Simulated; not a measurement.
# Energy of Al₂O₃ along a strain of the cell

System: Al₂O₃ (R3m, 5 atoms in the cell).
Method: DFT PBEsol, scalar-relativistic, plane waves, PAW, PAW set soft_1, no spin polarisation.

The 7 runs differ only in the geometry, by a strain of the cell at fixed fractional positions. Against run 4, the strain is εxx = 0.84 η, εyy = 0.84 η and εzz = η. The structure derives from a Materials Project entry.

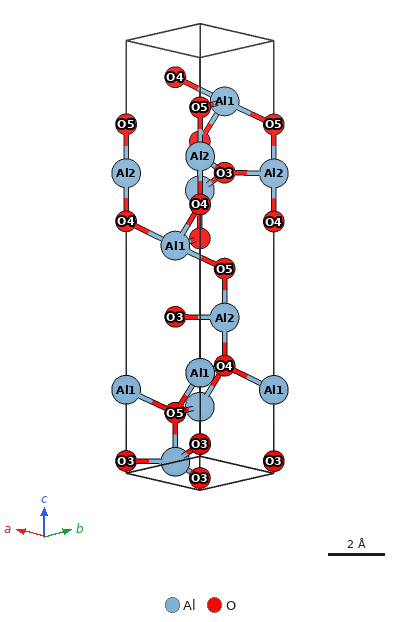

Figure 1. The structure of run 4 (ball-and-stick view of the cell 3 times as large as that of the calculation, set on its symmetry axes, seen at an oblique angle; atoms are numbered from 1 in the order of the input).

**Input of run 4**
```yaml
crystal:
  lattice:
    - [1.53425, 0.8857996505, 5.6580333333]
    - [-1.53425, 0.8857996505, 5.6580333333]
    - [0.0, -1.771599301, 5.6580333333]
  atoms:
    - { symbol: Al, position: [0.8070662345, 0.8070662345, 0.8070662345] }
    - { symbol: Al, position: [0.3067220637, 0.3067220637, 0.3067220637] }
    - { symbol: O, position: [0.9717869623, 0.9717869623, 0.9717869623] }
    - { symbol: O, position: [0.4178883852, 0.4178883852, 0.4178883852] }
    - { symbol: O, position: [0.1935353343, 0.1935353343, 0.1935353343] }
basis:
  ecutwfc: 520.0
kpoints:
  mp_grid: { grid: [9, 9, 9] }
hamiltonian:
  xc: pbesol
  pseudopotentials: { kind: paw, paw: { folder: soft_1 } }
scf:
  occupations: { method: gaussian, width: 0.05 }
output:
  forces: true
  stress: true
  eigenvalues: true
```

Command:
```bash
dft run input.yaml --threads 1 --pin off --max-ram 2048MiB --backend cpu --events-out ev --progress --plain --runs-dir out
```

Run 3 differs from it as follows:
```diff
-    - [1.53425, 0.8857996505, 5.6580333333]
-    - [-1.53425, 0.8857996505, 5.6580333333]
-    - [0.0, -1.771599301, 5.6580333333]
+    - [1.5078782493, 0.8705739131, 5.5425666667]
+    - [-1.5078782493, 0.8705739131, 5.5425666667]
+    - [0.0, -1.7411478263, 5.5425666667]
```

**Results, with one run withheld**

| run | strain parameter η (%) | free energy per atom, from the lowest run given (meV) | pressure (GPa) | gap on the mesh (eV) |
| --- | --- | --- | --- | --- |
| 1 | −6.1213 | 164.48 | 45.94 | 5.21 |
| 2 | −4.0801 | 61.20 | 25.46 | 4.73 |
| 3 | −2.0399 | ? | ? | ? |
| 4 | 0.0000 | 0.00 | −3.82 | 3.81 |
| 5 | 2.0413 | 27.88 | −13.99 | 3.38 |
| 6 | 4.0826 | 86.85 | −21.88 | 2.96 |
| 7 | 6.1238 | 171.91 | −27.90 | 2.57 |

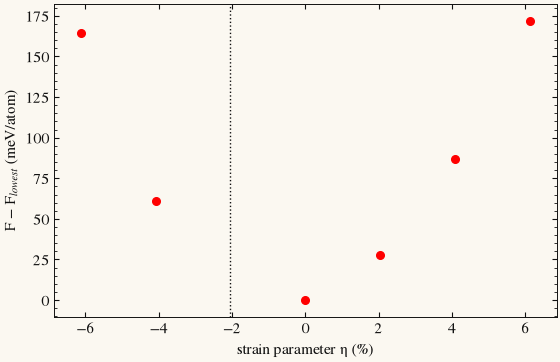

Figure 2. Free energy per atom of the runs given; the dotted line marks run 3.

Fit the runs given and predict run 3.

A cubic polynomial in the coordinate, fitted to the 6 runs given, misses them by at most 0.43 meV per atom. With x = η − 0.3411, it reads F = 1.8712 + 8.1917 x + 4.3685 x² − 0.12203 x³ (meV per atom). At run 3 it gives 8.78 meV per atom, and the run itself gives 8.92. The fit has its minimum at η = −0.5623 %. The gap on the mesh goes, without turning, from 5.21 eV in run 1 to 2.57 eV in run 7; run 3 has 4.26 eV. These are gaps of this functional on this mesh, which can miss the band edges; they aren't the measured gap.

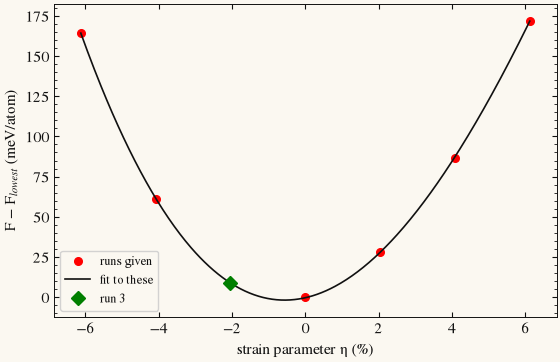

Figure 3. The fit and the withheld run.

**Output, shortened to warnings, some set-up lines, iterations and results (run 3)**
```
Warning: [file] the record states the generating functional pbe (its physics header spells it `PBE`), which answers neither for hamiltonian.xc's functional nor for the pbesol family's — results may be inconsistent (PPs are generated against a specific XC)
Warning: [file] the record states the generating functional pbe (its physics header spells it `PBE`), which answers neither for hamiltonian.xc's functional nor for the pbesol family's — results may be inconsistent (PPs are generated against a specific XC)
Basis set: ecut = 520 eV, 1197 PW (Γ), FFT grids on a1−a3, a2−a3, a3, exchange–correlation on 48×48×90 points (8 copies of the dense FFT grid, shifted against one another)
Symmetry: 6 space group operations
k-points: 85 of 729 (time reversal used)
Initial density: superposition of atomic densities (chi_scale 0.1, normalization cell, long waves kept (reshape's long-wave potential 0.01 eV rms))
[...]
SCF iter   1: F=—  HF=-2740.917860 eV  |F-HF|=—  |Δ(HF+E_count)|=         —  Δρ=1.29e-1  dr2=7.06e0  ethr=3.10e-3  ⟨swp⟩=6.1  Hψ=8018  notcnv=0
SCF iter   2: F=—  HF=-2738.895553 eV  |F-HF|=—  |Δ(HF+E_count)|=    2.02e0  Δρ=3.48e-2  dr2=3.36e-1  ethr=3.10e-3  ⟨swp⟩=2.8  Hψ=3602  notcnv=0  defer=85
SCF iter   3: F=—  HF=-2738.822183 eV  |F-HF|=—  |Δ(HF+E_count)|=   7.34e-2  Δρ=1.30e-2  dr2=4.42e-2  ethr=1.40e-3  ⟨swp⟩=2.0  Hψ=1691  notcnv=0  defer=85
SCF iter   4: F=—  HF=-2738.817350 eV  |F-HF|=—  |Δ(HF+E_count)|=   4.83e-3  Δρ=1.11e-3  dr2=3.35e-4  ethr=1.84e-4  ⟨swp⟩=3.0  Hψ=2586  notcnv=0  defer=85
SCF iter   5: F=—  HF=-2738.817300 eV  |F-HF|=—  |Δ(HF+E_count)|=   5.00e-5  Δρ=2.96e-4  dr2=1.48e-5  ethr=1.40e-6  ⟨swp⟩=2.0  Hψ=2131  notcnv=0
SCF iter   6: F=—  HF=-2738.817329 eV  |F-HF|=—  |Δ(HF+E_count)|=   2.84e-5  Δρ=5.68e-5  dr2=9.03e-7  ethr=6.17e-8  ⟨swp⟩=2.0  Hψ=2096  notcnv=0
SCF iter   7: F=-2738.817328 eV  HF=-2738.817328 eV  |F-HF|=1.83e-8  |Δ(HF+E_count)|=   2.07e-7  Δρ=1.14e-5  dr2=3.09e-8  ethr=4.17e-10  ⟨swp⟩=5.8  Hψ=6814  notcnv=0
SCF 1 converged in 7 iterations: F = -2738.817328 eV  dr2 = 3.09e-8
SCF converged after 7 iterations
Free energy (F): -2738.817328 eV
Harris-Foulkes:  -2738.817328 eV  (|F-HF|=1.83e-8)
Internal energy: -2738.817328 eV  (E = F + TS)
E sigma→0 (E₀):  -2738.817328 eV
Fermi energy:    10.297474 eV
--- Per-component energies (eV) ---
  E_band       = 24.939448
  E_kinetic    = 569.653348
  E_local      = -1008.466343  (includes V_loc(G=0)·N_el)
  E_nonlocal   = 178.205631
  E_hartree    = 382.011774
  E_xc         = -292.582594
  E_vxc        = -338.432439  (∫ρ·V_xc dr)
  E_paw        = -1387.002282  (= ΣΔE_a)
  E_vpaw       = -140.040348  (= ΣTr[D̂ρ^β])
  E_aug_tail   = 0.000658  (compensation charges beyond the density's cutoff)
  E_ewald      = -1180.781661
  E_core_change = 0.144142  (= ΣΔE_core)
  E_smearing   = -0.000000  (= −TS)
  E_closure    = -0.000000  (closes the sum)
  Σ components = -2738.817328   (vs F -2738.817328, Δ=0.00e0)
--- Forces (eV/Å), atoms counted from 1 ---
  atom   1  Al     0.00000000    -0.00000000     0.15733408
  atom   2  Al     0.00000000     0.00000000    -0.15310542
  atom   3  O      0.00000000     0.00000000    -0.02466364
  atom   4  O      0.00000000    -0.00000000     0.22732394
  atom   5  O      0.00000000     0.00000000    -0.20687303
  max |Σ_I F_I| component: 1.59e-5 eV/Å
--- Stress (GPa, compression-positive) ---
        4.587443       0.000000       0.000000
        0.000000       4.587443      -0.000000
        0.000000      -0.000000      18.213384
  P = ⅓ Tr σ = 9.1294 GPa (91.294 kbar)
```

Warnings of the run: the PAW datasets were made with another functional.

Timing: 7 timed runs behind this (PBEsol single point; inputs of 5 atoms) took 3.3 to 4.2 s of wall time each (median 3.7 s), on one thread of Intel Xeon 6975P-C (Granite Rapids). The hosts were shared, so the times are rough. The program was a development build.
